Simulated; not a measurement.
# Relaxation around a Ti interstitial in TiO₂

A Ti interstitial in TiO₂, a crystal with space group I4₁/amd: neutral, in a supercell of 97 atoms. The atoms were relaxed with r²SCAN.

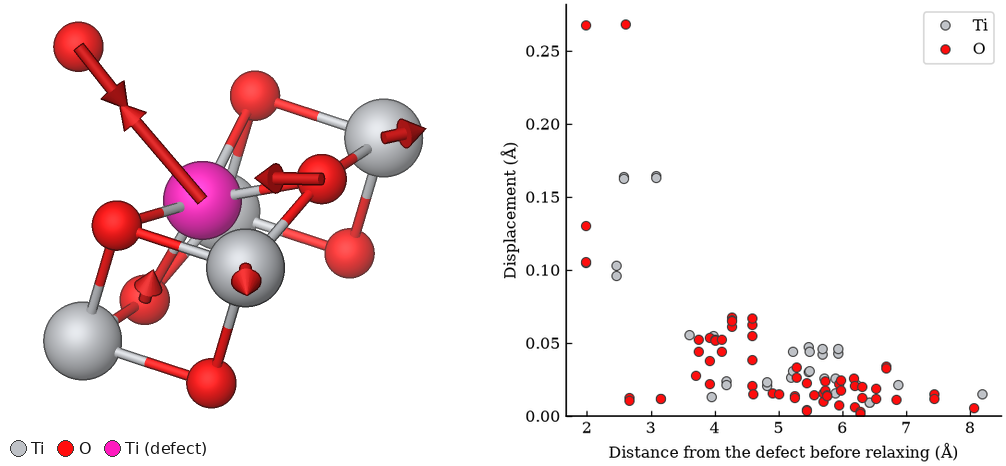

Left: the surroundings of the defect before relaxing, with arrows 4 times as long as the displacements. Right: how far each other atom moves.

The nearest neighbours of the Ti atom are four O. Some of them move toward it and others away: O from 1.98 Å to 1.91–2.01 Å. One O from farther out comes as near as that, 1.91 Å away. Ti itself leaves the site's centre by 0.43 Å. The largest displacement of another atom is 0.27 Å; beyond 4.8 Å, half the shortest distance between a defect and its periodic image, no atom moves by more than 0.05 Å.

Cost of the run (relaxation of atoms, r2SCAN, Ti33O64, 97 atoms, k-mesh 1×1×1, cutoff 500 eV): 14 s of wall time on 1 × NVIDIA GB200 (shared by up to 2 runs) with 32 threads of Arm Neoverse V2, shared host.
